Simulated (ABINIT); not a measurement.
## In2S3 (R-3c): G0W0 in ABINIT against the wavefunction cutoff in GW

Wanted: the cheapest wavefunction cutoff in GW that holds the gap of In2S3 (R-3c).

Calculated with ABINIT 10.8.3; PBEsol and many-body steps on it, plane waves.

**1. Starting point**

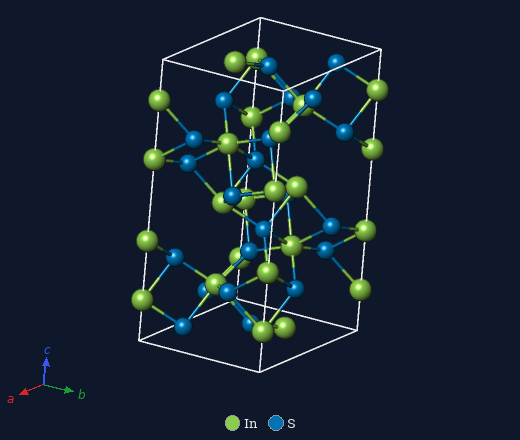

Start, viewed from a free direction; indium green, sulfur blue. This picture shows the conventional cell, with its axes. Some periodic images of atoms are drawn too.

The cell and positions come from the Crystallography Open Database and are kept as given unless a step says otherwise.

**2. Screening, 2×2×2 mesh, 133 bands, screening to 106.1 eV**

This step: ABINIT 10.8.3; RPA screening on PBEsol, plane waves, norm-conserving pseudopotentials.

The RPA dielectric matrix is built and inverted for each q.

run.abi reads:

```
acell 3*1.0 Angstrom
rprim 
  3.280500000020 1.893997558088 5.856666666700
  -3.280500000020 1.893997558088 5.856666666700
  0.000000000000 -3.787995116177 5.856666666700
ntypat 2
znucl 49 16
natom 10
typat 1 1 1 1 2 2 2 2 2 2
xred 
  0.355000000000 0.355000000000 0.355000000000
  0.145000000000 0.145000000000 0.145000000000
  0.645000000000 0.645000000000 0.645000000000
  0.855000000000 0.855000000000 0.855000000000
  0.560000000000 0.940000000000 0.250000000000
  0.250000000000 0.560000000000 0.940000000000
  0.940000000000 0.250000000000 0.560000000000
  0.440000000000 0.060000000000 0.750000000000
  0.750000000000 0.440000000000 0.060000000000
  0.060000000000 0.750000000000 0.440000000000
pp_dirpath "pseudos"
pseudos "In.upf, S.upf"
ecut 31
ngkpt 2 2 2
nshiftk 1
shiftk 0 0 0
kptopt 1
chksymbreak 0
istwfk *1
occopt 1
irdwfk 1
optdriver 3
nband 133
ecuteps 3.9
inclvkb 2
awtr 1
symchi 1
ecutwfn 9.3
indata_prefix "in"
outdata_prefix "out"
tmpdata_prefix "tmp"
```

The run is started by

```
OMP_NUM_THREADS=1 mpirun -n 8 abinit run.abi > log
```

The program printed:

```text
.Version 10.8.3 of ABINIT. v10.8.2 released Aug 2026.

 Symmetries : space group R-3 c (#167); Bravais hR (rhombohedral)
[... echo of the input left out ...]
== DATASET  1 ==================================================================
-   mpi_nproc: 8, omp_nthreads: 1 (-1 if OMP is not activated)

--- !DatasetInfo
iteration_state: {dtset: 1, }
dimensions: {natom: 10, nkpt: 4, mband: 133, nsppol: 1, nspinor: 1, nspden: 1, mpw: 2014, }
cutoff_energies: {ecut:   9.3, pawecutdg:  -1.0, }
electrons: {nelect:   8.80000000E+01, charge:   0.00000000E+00, occopt:   1.00000000E+00, tsmear:   1.00000000E-02, }

 SCREENING: Calculation of the susceptibility and dielectric matrices

 Based on a program developped by R.W. Godby, V. Olevano, G. Onida, and L. Reining.
 Incorporated in ABINIT by V. Olevano, G.-M. Rignanese, and M. Torrent.
.Using double precision arithmetic ; gwpc =  8

[... cell and pseudopotentials left out ...]
--------------------------------------------------------------------------------

 ==== K-mesh for the wavefunctions ====
 Number of points in the irreducible wedge :     4
[... list of points left out ...]
 Together with 12 symmetry operations and time-reversal symmetry
 yields     8 points in the full Brillouin Zone.

 ==== Q-mesh for the screening function ====
 Number of points in the irreducible wedge :     4
[... list of points left out ...]
 Together with 12 symmetry operations and time-reversal symmetry
 yields     8 points in the full Brillouin Zone.

 setmesh: FFT mesh size selected  =    30x   30x   30
          total number of points  =        27000

 vcoul_init : cutoff-mode = AUXILIARY_FUNCTION
 q-points for optical limit:   1
     1)      0.000010    0.000020    0.000030

- screening: taking advantage of time-reversal symmetry
- Maximum band index for partially occupied states nbvw = 44
- Remaining bands to be divided among processors   nbcw = 89
- Number of bands treated by each node ~11

 Number of electrons calculated from density =   85.0560; Expected =   88.0000
 average of density, n =  0.057728
 r_s =    1.6051
 omega_plasma =   23.1766 [eV]

 calculating chi0 at frequencies [eV] :
  1    0.000000E+00    0.000000E+00
  2    0.000000E+00    2.317657E+01

--------------------------------------------------------------------------------
  q-point number  1        q = ( 0.000000, 0.000000, 0.000000) [r.l.u.]
--------------------------------------------------------------------------------
[... chi0 elements left out ...]
 For q-point:  0.000010 0.000020 0.000030
  dielectric constant =  40.9599
  dielectric constant without local fields =  43.2870

  Average fulfillment of the sum rule on Im[epsilon] for q-point    1 :     43.43  [%]
[... wings left out ...]
  q-point number  2        q = ( 0.500000, 0.000000, 0.000000) [r.l.u.]
--------------------------------------------------------------------------------
[... chi0 elements left out ...]
  Average fulfillment of the sum rule on Im[epsilon] for q-point    2 :     49.68  [%]

 [... 2 further q-points ...]
```

Elapsed: 8 s, on 8 MPI ranks of AMD EPYC 9B45 (Zen 5), shared host; peak memory 1.6 GiB; 62 s of CPU time.

Numbers from this step:

```
ε∞ with local fields, on this mesh, along the program's q direction : 40.96
the same without local fields                                       : 43.29
plasma frequency                                                    : 23.18 eV
plane waves in the screening matrix                                 : 549
```

Local fields lower ε∞ by 5 %. On a Γ-centred mesh this coarse the value itself is usually too large, while a short band sum pulls it down.

**3. 9.3 Ha**

This step: G0W0 on PBEsol, plane waves, norm-conserving pseudopotentials.

Edit run.abi of step 2 so:

```diff
@@ -31,8 +31,17 @@
 irdwfk 1
-optdriver 3
+optdriver 4
 nband 133
+gwcalctyp 0
+ecutsigx 9.3
+symsigma 1
+nkptgw 2
+kptgw 
+  0.5000000000 0.0000000000 0.0000000000
+  0.0000000000 0.0000000000 0.0000000000
+bdgw 
+  43 46
+  43 46
 ecuteps 3.9
-inclvkb 2
-awtr 1
-symchi 1
+irdscr 1
+ppmodel 1
 ecutwfn 9.3
```

The program printed:

```text
.Version 10.8.3 of ABINIT. v10.8.2 released Aug 2026.

 Symmetries : space group R-3 c (#167); Bravais hR (rhombohedral)
[... echo of the input left out ...]
== DATASET  1 ==================================================================
-   mpi_nproc: 8, omp_nthreads: 1 (-1 if OMP is not activated)

--- !DatasetInfo
iteration_state: {dtset: 1, }
dimensions: {natom: 10, nkpt: 4, mband: 133, nsppol: 1, nspinor: 1, nspden: 1, mpw: 2014, }
cutoff_energies: {ecut:   9.3, pawecutdg:  -1.0, }
electrons: {nelect:   8.80000000E+01, charge:   0.00000000E+00, occopt:   1.00000000E+00, tsmear:   1.00000000E-02, }

 SIGMA: Calculation of the GW corrections

 Based on a program developped by R.W. Godby, V. Olevano, G. Onida, and L. Reining.
 Incorporated in ABINIT by V. Olevano, G.-M. Rignanese, and M. Torrent.
.Using double precision arithmetic ; gwpc =  8

[... cell and pseudopotentials left out ...]
--------------------------------------------------------------------------------

 ==== K-mesh for the wavefunctions ====
 Number of points in the irreducible wedge :     4
[... list of points left out ...]
 Together with 12 symmetry operations and time-reversal symmetry
 yields     8 points in the full Brillouin Zone.

 ==== Q-mesh for screening function ====
 Number of points in the irreducible wedge :     4
[... list of points left out ...]
 Together with 12 symmetry operations and time-reversal symmetry
 yields     8 points in the full Brillouin Zone.

 vcoul_init : cutoff-mode = AUXILIARY_FUNCTION
 q-points for optical limit:   1
     1)      0.000010    0.000020    0.000030
 setmesh: FFT mesh size selected  =    40x   40x   40
          total number of points  =        64000

 Number of electrons calculated from density =   85.0560; Expected =   88.0000
 average of density, n =  0.057728
 r_s =    1.6051
 omega_plasma =   23.1766 [eV]

 === KS Band Gaps ===
  >>>> For spin  1
   Minimum direct gap =   0.6855 [eV], located at k-point      :   0.0000  0.0000  0.0000
   Fundamental gap    =   0.6104 [eV], Top of valence bands at :   0.5000  0.0000  0.0000
                                       Bottom of conduction at :   0.0000  0.0000  0.0000
 SIGMA fundamental parameters:
 PLASMON POLE MODEL  1
 number of plane-waves for SigmaX                 1983
 number of plane-waves for SigmaC and W            549
 number of plane-waves for wavefunctions          1983
 number of bands                                   133
 number of independent spin polarizations            1
 number of spinorial components                      1
 number of k-points in IBZ                           4
 number of q-points in IBZ                           4
 number of symmetry operations                      12
 number of k-points in BZ                            8
 number of q-points in BZ                            8
 number of frequencies for dSigma/dE                 9
 frequency step for dSigma/dE [eV]                0.25
 number of omega for Sigma on real axis              0
 max omega for Sigma on real axis  [eV]           0.00
 zcut for avoiding poles [eV]                     0.10

 EPSILON^-1 parameters (SCR file):
 dimension of the eps^-1 matrix on file            549
 dimension of the eps^-1 matrix used               549
 number of plane-waves for wavefunctions          1983
 number of bands                                   133
 number of q-points in IBZ                           4
 number of frequencies                               2
 number of real frequencies                          1
 number of imag frequencies                          1

 matrix elements of self-energy operator (all in [eV])

 Perturbative Calculation

--- !SelfEnergy_ee
iteration_state: {dtset: 1, }
kpoint     : [   0.500,    0.000,    0.000, ]
spin       : 1
KS_gap     :    2.398
QP_gap     :    2.873
Delta_QP_KS:    0.476
data: !SigmaeeData |
     Band     E0 <VxcDFT>   SigX SigC(E0)      Z dSigC/dE  Sig(E)    E-E0       E
       43   4.173 -13.098 -15.280   2.687   0.769  -0.300 -12.710   0.388   4.560
       44   4.173 -13.098 -15.280   2.687   0.769  -0.300 -12.710   0.388   4.560
       45   6.570 -12.174  -8.498  -2.591   0.796  -0.256 -11.311   0.863   7.434
       46   6.570 -12.174  -8.498  -2.591   0.796  -0.256 -11.311   0.863   7.434

--- !SelfEnergy_ee
iteration_state: {dtset: 1, }
kpoint     : [   0.000,    0.000,    0.000, ]
spin       : 1
KS_gap     :    0.685
QP_gap     :    1.211
Delta_QP_KS:    0.525
data: !SigmaeeData |
     Band     E0 <VxcDFT>   SigX SigC(E0)      Z dSigC/dE  Sig(E)    E-E0       E
       43   4.098 -13.034 -15.364   2.752   0.767  -0.303 -12.710   0.324   4.422
       44   4.098 -13.034 -15.364   2.752   0.767  -0.303 -12.710   0.324   4.422
       45   4.783 -12.917  -9.212  -2.644   0.801  -0.249 -12.068   0.849   5.632
       46   6.558 -12.498  -9.124  -2.356   0.789  -0.268 -11.695   0.803   7.361

== END DATASET(S) ==============================================================
================================================================================

 -outvars: echo values of variables after computation  --------
           etotal      0.0000000000E+00
            nband         133
             nkpt           4
          spgroup         167
 [... the other variables as echoed above ...]

 Calculation completed.
```

It took 8.1 s on 8 MPI ranks; peak memory 1.5 GiB.

Numbers from this step:

```
G0W0 gap on the points computed              : 1.072 eV
starting gap on the mesh                     : 0.6106 eV
k of the valence top                         : 0.5, 0, 0
k of the conduction bottom                   : 0, 0, 0
Z at the valence top                         : 0.769
Z at the conduction bottom                   : 0.801
least direct G0W0 gap on the computed points : 1.21 eV
```

**4. Screening, 2×2×2 mesh, 133 bands, screening to 106.1 eV**

This step: RPA screening on PBEsol, plane waves, norm-conserving pseudopotentials.

Edit run.abi of step 3 so:

```diff
@@ -31,18 +31,9 @@
 irdwfk 1
-optdriver 4
+optdriver 3
 nband 133
-gwcalctyp 0
-ecutsigx 9.3
-symsigma 1
-nkptgw 2
-kptgw 
-  0.5000000000 0.0000000000 0.0000000000
-  0.0000000000 0.0000000000 0.0000000000
-bdgw 
-  43 46
-  43 46
 ecuteps 3.9
-irdscr 1
-ppmodel 1
-ecutwfn 9.3
+inclvkb 2
+awtr 1
+symchi 1
+ecutwfn 15.5
 indata_prefix "in"
```

The program printed:

```text
.Version 10.8.3 of ABINIT. v10.8.2 released Aug 2026.

 Symmetries : space group R-3 c (#167); Bravais hR (rhombohedral)
[... echo of the input left out ...]
== DATASET  1 ==================================================================
-   mpi_nproc: 8, omp_nthreads: 1 (-1 if OMP is not activated)

--- !DatasetInfo
iteration_state: {dtset: 1, }
dimensions: {natom: 10, nkpt: 4, mband: 133, nsppol: 1, nspinor: 1, nspden: 1, mpw: 4320, }
cutoff_energies: {ecut:  15.5, pawecutdg:  -1.0, }
electrons: {nelect:   8.80000000E+01, charge:   0.00000000E+00, occopt:   1.00000000E+00, tsmear:   1.00000000E-02, }

 SCREENING: Calculation of the susceptibility and dielectric matrices

 Based on a program developped by R.W. Godby, V. Olevano, G. Onida, and L. Reining.
 Incorporated in ABINIT by V. Olevano, G.-M. Rignanese, and M. Torrent.
.Using double precision arithmetic ; gwpc =  8

[... cell and pseudopotentials left out ...]
--------------------------------------------------------------------------------

 ==== K-mesh for the wavefunctions ====
 Number of points in the irreducible wedge :     4
[... list of points left out ...]
 Together with 12 symmetry operations and time-reversal symmetry
 yields     8 points in the full Brillouin Zone.

 ==== Q-mesh for the screening function ====
 Number of points in the irreducible wedge :     4
[... list of points left out ...]
 Together with 12 symmetry operations and time-reversal symmetry
 yields     8 points in the full Brillouin Zone.

 setmesh: FFT mesh size selected  =    36x   36x   36
          total number of points  =        46656

 vcoul_init : cutoff-mode = AUXILIARY_FUNCTION
 q-points for optical limit:   1
     1)      0.000010    0.000020    0.000030

- screening: taking advantage of time-reversal symmetry
- Maximum band index for partially occupied states nbvw = 44
- Remaining bands to be divided among processors   nbcw = 89
- Number of bands treated by each node ~11

 Number of electrons calculated from density =   87.6954; Expected =   88.0000
 average of density, n =  0.059519
 r_s =    1.5889
 omega_plasma =   23.5334 [eV]

 calculating chi0 at frequencies [eV] :
  1    0.000000E+00    0.000000E+00
  2    0.000000E+00    2.353342E+01

--------------------------------------------------------------------------------
  q-point number  1        q = ( 0.000000, 0.000000, 0.000000) [r.l.u.]
--------------------------------------------------------------------------------
[... chi0 elements left out ...]
 For q-point:  0.000010 0.000020 0.000030
  dielectric constant =  41.4419
  dielectric constant without local fields =  43.7913

  Average fulfillment of the sum rule on Im[epsilon] for q-point    1 :     42.85  [%]
[... wings left out ...]
  q-point number  2        q = ( 0.500000, 0.000000, 0.000000) [r.l.u.]
--------------------------------------------------------------------------------
[... chi0 elements left out ...]
  Average fulfillment of the sum rule on Im[epsilon] for q-point    2 :     48.66  [%]

 [... 2 further q-points ...]
```

Elapsed: 13 s, on 8 MPI ranks; peak memory 2.2 GiB; 1.7 min of CPU time.

Numbers from this step:

| Property | Result |
| --- | --- |
| ε∞ with local fields, on this mesh, along the program's q direction | 41.44 |
| the same without local fields | 43.79 |
| plasma frequency | 23.53 eV |
| plane waves in the screening matrix | 549 |

**5. 15.5 Ha**

The self-energy is evaluated for the states that the input lists, and the levels follow from it, in one-shot runs by the linearised quasiparticle equation.

This step: G0W0 on PBEsol, plane waves, norm-conserving pseudopotentials.

Edit run.abi of step 4 so:

```diff
@@ -31,8 +31,17 @@
 irdwfk 1
-optdriver 3
+optdriver 4
 nband 133
+gwcalctyp 0
+ecutsigx 15.5
+symsigma 1
+nkptgw 2
+kptgw 
+  0.5000000000 0.0000000000 0.0000000000
+  0.0000000000 0.0000000000 0.0000000000
+bdgw 
+  43 46
+  43 46
 ecuteps 3.9
-inclvkb 2
-awtr 1
-symchi 1
+irdscr 1
+ppmodel 1
 ecutwfn 15.5
```

The program printed:

```text
.Version 10.8.3 of ABINIT. v10.8.2 released Aug 2026.

 Symmetries : space group R-3 c (#167); Bravais hR (rhombohedral)
[... echo of the input left out ...]
== DATASET  1 ==================================================================
-   mpi_nproc: 8, omp_nthreads: 1 (-1 if OMP is not activated)

--- !DatasetInfo
iteration_state: {dtset: 1, }
dimensions: {natom: 10, nkpt: 4, mband: 133, nsppol: 1, nspinor: 1, nspden: 1, mpw: 4320, }
cutoff_energies: {ecut:  15.5, pawecutdg:  -1.0, }
electrons: {nelect:   8.80000000E+01, charge:   0.00000000E+00, occopt:   1.00000000E+00, tsmear:   1.00000000E-02, }

 SIGMA: Calculation of the GW corrections

 Based on a program developped by R.W. Godby, V. Olevano, G. Onida, and L. Reining.
 Incorporated in ABINIT by V. Olevano, G.-M. Rignanese, and M. Torrent.
.Using double precision arithmetic ; gwpc =  8

[... cell and pseudopotentials left out ...]
--------------------------------------------------------------------------------

 ==== K-mesh for the wavefunctions ====
 Number of points in the irreducible wedge :     4
[... list of points left out ...]
 Together with 12 symmetry operations and time-reversal symmetry
 yields     8 points in the full Brillouin Zone.

 ==== Q-mesh for screening function ====
 Number of points in the irreducible wedge :     4
[... list of points left out ...]
 Together with 12 symmetry operations and time-reversal symmetry
 yields     8 points in the full Brillouin Zone.

 vcoul_init : cutoff-mode = AUXILIARY_FUNCTION
 q-points for optical limit:   1
     1)      0.000010    0.000020    0.000030
 setmesh: FFT mesh size selected  =    48x   48x   48
          total number of points  =       110592

 Number of electrons calculated from density =   87.6954; Expected =   88.0000
[...]
number of omega for Sigma on real axis              0
 max omega for Sigma on real axis  [eV]           0.00
 zcut for avoiding poles [eV]                     0.10

 EPSILON^-1 parameters (SCR file):
 dimension of the eps^-1 matrix on file            549
 dimension of the eps^-1 matrix used               549
 number of plane-waves for wavefunctions          4249
 number of bands                                   133
 number of q-points in IBZ                           4
 number of frequencies                               2
 number of real frequencies                          1
 number of imag frequencies                          1

 matrix elements of self-energy operator (all in [eV])

 Perturbative Calculation

--- !SelfEnergy_ee
iteration_state: {dtset: 1, }
kpoint     : [   0.500,    0.000,    0.000, ]
spin       : 1
KS_gap     :    2.398
QP_gap     :    2.903
Delta_QP_KS:    0.505
data: !SigmaeeData |
     Band     E0 <VxcDFT>   SigX SigC(E0)      Z dSigC/dE  Sig(E)    E-E0       E
       43   4.173 -13.242 -15.450   2.699   0.770  -0.298 -12.864   0.379   4.551
       44   4.173 -13.242 -15.450   2.699   0.770  -0.298 -12.864   0.379   4.551
       45   6.570 -12.198  -8.486  -2.602   0.796  -0.256 -11.314   0.884   7.454
[...]
--- !SelfEnergy_ee
iteration_state: {dtset: 1, }
kpoint     : [   0.000,    0.000,    0.000, ]
spin       : 1
KS_gap     :    0.685
QP_gap     :    1.275
Delta_QP_KS:    0.590
data: !SigmaeeData |
     Band     E0 <VxcDFT>   SigX SigC(E0)      Z dSigC/dE  Sig(E)    E-E0       E
[...]
45   4.783 -12.928  -9.153  -2.650   0.800  -0.251 -12.028   0.900   5.684
       46   6.558 -12.512  -9.097  -2.367   0.789  -0.267 -11.685   0.827   7.385

== END DATASET(S) ==============================================================
================================================================================

 -outvars: echo values of variables after computation  --------
           etotal      0.0000000000E+00
            nband         133
             nkpt           4
          spgroup         167
 [... the other variables as echoed above ...]

 Calculation completed.
```

Run time: 8.3 s. Hardware: 8 MPI ranks; peak memory 1.8 GiB.

Numbers from this step:

```yaml
g0w0_gap_on_the_points_computed: 1.133 eV
starting_gap_on_the_mesh: 0.6106 eV
k_of_the_valence_top: 0.5, 0, 0
k_of_the_conduction_bottom: 0, 0, 0
z_at_the_valence_top: 0.77
z_at_the_conduction_bottom: 0.8
least_direct_g0w0_gap_on_the_computed_points: 1.276 eV
```

The gap on the mesh goes from 0.61 eV to 1.13 eV, a correction of +0.52 eV.

[end of part 1 of 2]

[Paths, hosts, dates, memory and timing lines, banners, echoed tables and standing remarks are left out of the program output.]

[Logs are printed without paths, hosts, clocks, repeated set-up lines and the standing remarks that a program may print on its own settings, such as how far it seeks lower states.]

[Runs of the session that timed out or met a known fault of the program may be left out.]

[Hosts, paths, dates, database ids (printed as entryN), source tags and the programs' standing remarks are cut or masked in the printed files.]

[G0W0 gaps are taken among the corrected bands and points alone; a level outside them can change the order at an edge.]

[Where the unnamed code stands beside ABINIT at settings called matched, ABINIT's density can come from a denser mesh and the files from another edition; pairs whose starting gaps differed by over 0.03 eV were left out, so agreement reads better than it is.]
